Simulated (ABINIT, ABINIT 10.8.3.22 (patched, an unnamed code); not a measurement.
# BeS (F-43m): bands and cutoff in G0W0 with ABINIT

Wanted: a converged G0W0 gap of BeS (F-43m), or an estimate of the limit.

Program: ABINIT 10.8.3.22 (patched build). Level of theory: PBE and many-body steps on it, plane waves. Results are calculated unless marked as measured.

The database entry behind the starting cell differs from later determinations by our own check (0.1 to 0.3 % short, probably kX units), so it need not match the best structure at ambient conditions.

## 1. Set-up

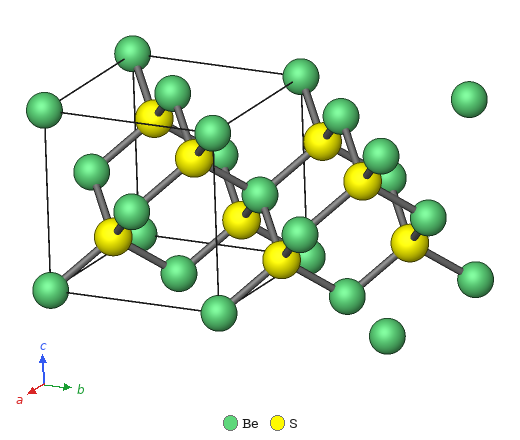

Start, viewed slightly off an axis; beryllium green, sulfur yellow. 1×2×1 cells are drawn. This picture shows the conventional cell, with its axes. Bonds to atoms that aren't drawn are left out. Some periodic images of atoms are drawn too.

The cell and positions come from the Crystallography Open Database and are kept as given unless a step says otherwise.

## 2. Empty states on the mesh, 4×4×4 mesh, 98 bands

This step: ABINIT 10.8.3.22 (patched build); DFT, PBE, plane waves, norm-conserving pseudopotentials.

The sums over transitions need many empty states on a uniform mesh; this step solves for them.

Contents of run.abi:

```
acell 3*1.0 Angstrom
rprim 
  0.000000000000 2.425000000000 2.425000000000
  2.425000000000 -0.000000000000 2.425000000000
  2.425000000000 2.425000000000 -0.000000000000
ntypat 2
znucl 4 16
natom 2
typat 1 2
xred 
  0.000000000000 0.000000000000 0.000000000000
  0.250000000000 0.250000000000 0.250000000000
pp_dirpath "pseudos"
pseudos "Be.upf, S.upf"
ecut 38
ngkpt 4 4 4
nshiftk 1
shiftk 0 0 0
kptopt 1
chksymbreak 0
iscf -2
irdden 1
istwfk *1
nband 98
nbdbuf 8
tolwfr 1e-09
nstep 60
prtvol 0
indata_prefix "in"
outdata_prefix "out"
tmpdata_prefix "tmp"
```

Launch:

```sh
abinit run.abi > log
```

Numbers of over 12 decimals in the logs are rounded to 6 here.

Output:

```text
.Version 10.8.3.22 of ABINIT. v10.8.2 released Aug 2026.

 Symmetries : space group F-4 3 m (#216); Bravais cF (face-center cubic)
[... echo of the input left out ...]
== DATASET  1 ==================================================================
-   mpi_nproc: 1, omp_nthreads: -1 (-1 if OMP is not activated)

--- !DatasetInfo
iteration_state: {dtset: 1, }
dimensions: {natom: 2, nkpt: 8, mband: 98, nsppol: 1, nspinor: 1, nspden: 1, mpw: 2180, }
cutoff_energies: {ecut:  38.0, pawecutdg:  -1.0, }
[...]
4.15247    4.15247    4.15247    4.20273    4.20273    4.21018    4.21018    4.21018
   4.26094    4.26094    4.27173    4.33825    4.33825    4.33825    4.42928    4.42944
   4.43058    4.45557
 prteigrs : prtvol=0 or 1, do not print more k-points.

== END DATASET(S) ==============================================================
================================================================================

 -outvars: echo values of variables after computation  --------
            nband          98
             nkpt           8
          spgroup         216
 [... the other variables as echoed above ...]

 Calculation completed.
```

Wall time 55 s (1 MPI rank of Arm Neoverse N1, shared host); peak memory 0.08 GiB.

Numbers from this step:

- gap: 3.114 eV
- k of the valence top: 0, 0, 0
- k of the conduction bottom: 0.5, 0.5, 0
- least direct gap: 5.664 eV
- k points computed: 8
- lowest point of the top converged band, above the valence top: 105.8294 eV

On this mesh the gap is 3.114 eV.

The density comes from a self-consistent run that is not shown.

## 3. Screening, 4×4×4 mesh, 15 bands, screening to 76.2 eV

The RPA dielectric matrix is built and inverted for each q.

This step: RPA screening on PBE, plane waves, norm-conserving pseudopotentials.

run.abi, as its differences from that of step 2:

```diff
@@ -20,10 +20,11 @@
 chksymbreak 0
-iscf -2
-irdden 1
 istwfk *1
-nband 98
-nbdbuf 8
-tolwfr 1e-09
-nstep 60
-prtvol 0
+occopt 1
+irdwfk 1
+optdriver 3
+nband 15
+ecuteps 2.8
+inclvkb 2
+awtr 1
+symchi 1
 indata_prefix "in"
```

Launch:

```sh
abinit run.abi > log
```

Output:

```text
.Version 10.8.3.22 of ABINIT. v10.8.2 released Aug 2026.

 Symmetries : space group F-4 3 m (#216); Bravais cF (face-center cubic)
[... echo of the input left out ...]
== DATASET  1 ==================================================================
-   mpi_nproc: 1, omp_nthreads: -1 (-1 if OMP is not activated)

--- !DatasetInfo
iteration_state: {dtset: 1, }
dimensions: {natom: 2, nkpt: 8, mband: 15, nsppol: 1, nspinor: 1, nspden: 1, mpw: 2180, }
cutoff_energies: {ecut:  38.0, pawecutdg:  -1.0, }
electrons: {nelect:   1.00000000E+01, charge:   0.00000000E+00, occopt:   1.00000000E+00, tsmear:   1.00000000E-02, }

 SCREENING: Calculation of the susceptibility and dielectric matrices

 Based on a program developped by R.W. Godby, V. Olevano, G. Onida, and L. Reining.
 Incorporated in ABINIT by V. Olevano, G.-M. Rignanese, and M. Torrent.
.Using double precision arithmetic ; gwpc =  8

[... cell and pseudopotentials left out ...]
--------------------------------------------------------------------------------

 ==== K-mesh for the wavefunctions ====
 Number of points in the irreducible wedge :     8
[... list of points left out ...]
 Together with 24 symmetry operations and time-reversal symmetry
 yields    64 points in the full Brillouin Zone.

 ==== Q-mesh for the screening function ====
 Number of points in the irreducible wedge :     8
[... list of points left out ...]
 Together with 24 symmetry operations and time-reversal symmetry
 yields    64 points in the full Brillouin Zone.

 setmesh: FFT mesh size selected  =    24x   24x   24
          total number of points  =        13824

 vcoul_init : cutoff-mode = AUXILIARY_FUNCTION
 q-points for optical limit:   1
     1)      0.000010    0.000020    0.000030

- screening: taking advantage of time-reversal symmetry
- Maximum band index for partially occupied states nbvw = 5
- Remaining bands to be divided among processors   nbcw = 10
- Number of bands treated by each node ~10

 Number of electrons calculated from density =   10.0000; Expected =   10.0000
 average of density, n =  0.051956
 r_s =    1.6625
 omega_plasma =   21.9874 [eV]

 calculating chi0 at frequencies [eV] :
  1    0.000000E+00    0.000000E+00
  2    0.000000E+00    2.198744E+01

--------------------------------------------------------------------------------
  q-point number  1        q = ( 0.000000, 0.000000, 0.000000) [r.l.u.]
--------------------------------------------------------------------------------
[... chi0 elements left out ...]
 For q-point:  0.000010 0.000020 0.000030
  dielectric constant =   5.7131
  dielectric constant without local fields =   6.6218

  Average fulfillment of the sum rule on Im[epsilon] for q-point    1 :     25.36  [%]
[... wings left out ...]
  q-point number  2        q = ( 0.250000, 0.000000, 0.000000) [r.l.u.]
--------------------------------------------------------------------------------
[... chi0 elements left out ...]
  Average fulfillment of the sum rule on Im[epsilon] for q-point    2 :     60.09  [%]

 [... 6 further q-points ...]
```

It took 5.1 s on 1 MPI rank; peak memory 0.09 GiB.

This step gave:

```
ε∞ with local fields, on this mesh, along the program's q direction : 5.713
the same without local fields                                       : 6.622
plasma frequency                                                    : 21.99 eV
plane waves in the screening matrix                                 : 51
```

Local fields lower ε∞ by 14 %. On a Γ-centred mesh this coarse the value itself is usually too large, while a short band sum pulls it down.

## 4. 15 bands, 76.2 eV

The self-energy is evaluated for the states that the input lists, and the levels follow from it, in one-shot runs by the linearised quasiparticle equation.

This step: G0W0 on PBE, plane waves, norm-conserving pseudopotentials.

run.abi, as its differences from that of step 3:

```diff
@@ -23,8 +23,17 @@
 irdwfk 1
-optdriver 3
+optdriver 4
 nband 15
+gwcalctyp 0
+ecutsigx 38
+symsigma 1
+nkptgw 2
+kptgw 
+  0.0000000000 0.0000000000 0.0000000000
+  0.5000000000 0.5000000000 0.0000000000
+bdgw 
+  3 8
+  4 7
 ecuteps 2.8
-inclvkb 2
-awtr 1
-symchi 1
+irdscr 1
+ppmodel 1
 indata_prefix "in"
```

Launch:

```sh
abinit run.abi > log
```

Output:

```text
.Version 10.8.3.22 of ABINIT. v10.8.2 released Aug 2026.

 Symmetries : space group F-4 3 m (#216); Bravais cF (face-center cubic)
[... echo of the input left out ...]
== DATASET  1 ==================================================================
-   mpi_nproc: 1, omp_nthreads: -1 (-1 if OMP is not activated)

--- !DatasetInfo
iteration_state: {dtset: 1, }
dimensions: {natom: 2, nkpt: 8, mband: 15, nsppol: 1, nspinor: 1, nspden: 1, mpw: 2180, }
cutoff_energies: {ecut:  38.0, pawecutdg:  -1.0, }
electrons: {nelect:   1.00000000E+01, charge:   0.00000000E+00, occopt:   1.00000000E+00, tsmear:   1.00000000E-02, }

 SIGMA: Calculation of the GW corrections

 Based on a program developped by R.W. Godby, V. Olevano, G. Onida, and L. Reining.
 Incorporated in ABINIT by V. Olevano, G.-M. Rignanese, and M. Torrent.
.Using double precision arithmetic ; gwpc =  8

[... cell and pseudopotentials left out ...]
--------------------------------------------------------------------------------

 ==== K-mesh for the wavefunctions ====
 Number of points in the irreducible wedge :     8
[... list of points left out ...]
 Together with 24 symmetry operations and time-reversal symmetry
 yields    64 points in the full Brillouin Zone.

 ==== Q-mesh for screening function ====
 Number of points in the irreducible wedge :     8
[... list of points left out ...]
 Together with 24 symmetry operations and time-reversal symmetry
 yields    64 points in the full Brillouin Zone.

 vcoul_init : cutoff-mode = AUXILIARY_FUNCTION
 q-points for optical limit:   1
     1)      0.000010    0.000020    0.000030
 setmesh: FFT mesh size selected  =    36x   36x   36
          total number of points  =        46656

 Number of electrons calculated from density =   10.0000; Expected =   10.0000
 average of density, n =  0.051956
 r_s =    1.6625
 omega_plasma =   21.9874 [eV]

 === KS Band Gaps ===
  >>>> For spin  1
   Minimum direct gap =   5.6639 [eV], located at k-point      :   0.0000  0.0000  0.0000
   Fundamental gap    =   3.1135 [eV], Top of valence bands at :   0.0000  0.0000  0.0000
                                       Bottom of conduction at :   0.5000  0.5000  0.0000
 SIGMA fundamental parameters:
 PLASMON POLE MODEL  1
 number of plane-waves for SigmaX                 2109
 number of plane-waves for SigmaC and W             51
 number of plane-waves for wavefunctions          2109
 number of bands                                    15
 number of independent spin polarizations            1
 number of spinorial components                      1
 number of k-points in IBZ                           8
 number of q-points in IBZ                           8
 number of symmetry operations                      24
 number of k-points in BZ                           64
 number of q-points in BZ                           64
 number of frequencies for dSigma/dE                 9
 frequency step for dSigma/dE [eV]                0.25
 number of omega for Sigma on real axis              0
 max omega for Sigma on real axis  [eV]           0.00
 zcut for avoiding poles [eV]                     0.10

 EPSILON^-1 parameters (SCR file):
 dimension of the eps^-1 matrix on file             51
 dimension of the eps^-1 matrix used                51
 number of plane-waves for wavefunctions          2109
 number of bands                                    15
 number of q-points in IBZ                           8
 number of frequencies                               2
 number of real frequencies                          1
 number of imag frequencies                          1

 matrix elements of self-energy operator (all in [eV])

 Perturbative Calculation

--- !SelfEnergy_ee
iteration_state: {dtset: 1, }
kpoint     : [   0.000,    0.000,    0.000, ]
spin       : 1
KS_gap     :    5.664
QP_gap     :    7.599
Delta_QP_KS:    1.935
data: !SigmaeeData |
     Band     E0 <VxcDFT>   SigX SigC(E0)      Z dSigC/dE  Sig(E)    E-E0       E
        3   3.822 -13.734 -16.694   2.750   0.806  -0.241 -13.903  -0.170   3.652
        4   3.822 -13.734 -16.694   2.750   0.806  -0.241 -13.903  -0.170   3.652
        5   3.822 -13.734 -16.694   2.750   0.806  -0.241 -13.903  -0.170   3.652
        6   9.486 -11.063  -5.752  -3.168   0.824  -0.214  -9.298   1.766  11.252
        7   9.486 -11.063  -5.752  -3.168   0.824  -0.214  -9.298   1.766  11.252
        8   9.486 -11.063  -5.752  -3.168   0.824  -0.214  -9.298   1.766  11.252

--- !SelfEnergy_ee
iteration_state: {dtset: 1, }
kpoint     : [   0.500,    0.500,    0.000, ]
spin       : 1
KS_gap     :    5.752
QP_gap     :    7.315
Delta_QP_KS:    1.564
data: !SigmaeeData |
     Band     E0 <VxcDFT>   SigX SigC(E0)      Z dSigC/dE  Sig(E)    E-E0       E
        4   1.183 -12.598 -16.427   3.244   0.793  -0.261 -13.062  -0.463   0.720
        5   1.183 -12.598 -16.427   3.244   0.793  -0.261 -13.062  -0.463   0.720
        6   6.935  -9.342  -5.026  -2.997   0.834  -0.198  -8.242   1.100   8.036
        7   8.740 -10.497  -5.690  -3.036   0.829  -0.206  -9.028   1.469  10.209

== END DATASET(S) ==============================================================
================================================================================

 -outvars: echo values of variables after computation  --------
           etotal      0.0000000000E+00
            nband          15
             nkpt           8
          spgroup         216
 [... the other variables as echoed above ...]

 Calculation completed.
```

Wall time 3.5 s (1 MPI rank); peak memory 0.11 GiB.

This step gave:

- G0W0 gap on the points computed: 4.384 eV
- starting gap on the mesh: 3.114 eV
- k of the valence top: 0, 0, 0
- k of the conduction bottom: 0.5, 0.5, 0
- Z at the valence top: 0.806
- Z at the conduction bottom: 0.834
- least direct G0W0 gap on the computed points: 7.316 eV

The gap on the mesh goes from 3.11 eV to 4.38 eV, a correction of +1.27 eV.

## 5. Screening, 4×4×4 mesh, 39 bands, screening to 141.5 eV

This step: RPA screening on PBE, plane waves, norm-conserving pseudopotentials.

run.abi, as its differences from that of step 4:

```diff
@@ -23,17 +23,8 @@
 irdwfk 1
-optdriver 4
-nband 15
-gwcalctyp 0
-ecutsigx 38
-symsigma 1
-nkptgw 2
-kptgw 
-  0.0000000000 0.0000000000 0.0000000000
-  0.5000000000 0.5000000000 0.0000000000
-bdgw 
-  3 8
-  4 7
-ecuteps 2.8
-irdscr 1
-ppmodel 1
+optdriver 3
+nband 39
+ecuteps 5.2
+inclvkb 2
+awtr 1
+symchi 1
 indata_prefix "in"
```

Launch:

```sh
abinit run.abi > log
```

Output:

```text
.Version 10.8.3.22 of ABINIT. v10.8.2 released Aug 2026.

 Symmetries : space group F-4 3 m (#216); Bravais cF (face-center cubic)
[... echo of the input left out ...]
== DATASET  1 ==================================================================
-   mpi_nproc: 1, omp_nthreads: -1 (-1 if OMP is not activated)

--- !DatasetInfo
iteration_state: {dtset: 1, }
dimensions: {natom: 2, nkpt: 8, mband: 39, nsppol: 1, nspinor: 1, nspden: 1, mpw: 2180, }
cutoff_energies: {ecut:  38.0, pawecutdg:  -1.0, }
electrons: {nelect:   1.00000000E+01, charge:   0.00000000E+00, occopt:   1.00000000E+00, tsmear:   1.00000000E-02, }

 SCREENING: Calculation of the susceptibility and dielectric matrices

 Based on a program developped by R.W. Godby, V. Olevano, G. Onida, and L. Reining.
 Incorporated in ABINIT by V. Olevano, G.-M. Rignanese, and M. Torrent.
.Using double precision arithmetic ; gwpc =  8

[... cell and pseudopotentials left out ...]
--------------------------------------------------------------------------------

 ==== K-mesh for the wavefunctions ====
 Number of points in the irreducible wedge :     8
[... list of points left out ...]
 Together with 24 symmetry operations and time-reversal symmetry
 yields    64 points in the full Brillouin Zone.

 ==== Q-mesh for the screening function ====
 Number of points in the irreducible wedge :     8
[... list of points left out ...]
 Together with 24 symmetry operations and time-reversal symmetry
 yields    64 points in the full Brillouin Zone.

 setmesh: FFT mesh size selected  =    25x   25x   25
          total number of points  =        15625

 vcoul_init : cutoff-mode = AUXILIARY_FUNCTION
 q-points for optical limit:   1
     1)      0.000010    0.000020    0.000030

- screening: taking advantage of time-reversal symmetry
- Maximum band index for partially occupied states nbvw = 5
- Remaining bands to be divided among processors   nbcw = 34
- Number of bands treated by each node ~34

 Number of electrons calculated from density =   10.0000; Expected =   10.0000
 average of density, n =  0.051956
 r_s =    1.6625
 omega_plasma =   21.9874 [eV]

 calculating chi0 at frequencies [eV] :
  1    0.000000E+00    0.000000E+00
  2    0.000000E+00    2.198744E+01

--------------------------------------------------------------------------------
  q-point number  1        q = ( 0.000000, 0.000000, 0.000000) [r.l.u.]
--------------------------------------------------------------------------------
[... chi0 elements left out ...]
 For q-point:  0.000010 0.000020 0.000030
  dielectric constant =   5.7309
  dielectric constant without local fields =   6.6341

  Average fulfillment of the sum rule on Im[epsilon] for q-point    1 :     62.58  [%]
[... wings left out ...]
  q-point number  2        q = ( 0.250000, 0.000000, 0.000000) [r.l.u.]
--------------------------------------------------------------------------------
[... chi0 elements left out ...]
  Average fulfillment of the sum rule on Im[epsilon] for q-point    2 :     75.74  [%]

 [... 6 further q-points ...]
```

It took 16 s on 1 MPI rank; peak memory 0.15 GiB.

This step gave:

| Item | Value |
| --- | --- |
| ε∞ with local fields, on this mesh, along the program's q direction | 5.731 |
| the same without local fields | 6.634 |
| plasma frequency | 21.99 eV |
| plane waves in the screening matrix | 113 |

(Continued in part 2 of 2.)

[Paths, hosts, dates, memory and timing lines, banners, echoed tables and standing remarks are left out of the program output.]

[Logs are printed without paths, hosts, clocks, repeated set-up lines and the standing remarks that a program may print on its own settings, such as how far it seeks lower states.]

[Runs of the session that timed out or met a known fault of the program may be left out.]

[Hosts, paths, dates, database ids (printed as entryN), source tags and the programs' standing remarks are cut or masked in the printed files.]

[G0W0 gaps are taken among the corrected bands and points alone; a level outside them can change the order at an edge.]

[Where the unnamed code stands beside ABINIT at settings called matched, ABINIT's density can come from a denser mesh and the files from another edition; pairs whose starting gaps differed by over 0.03 eV were left out, so agreement reads better than it is.]
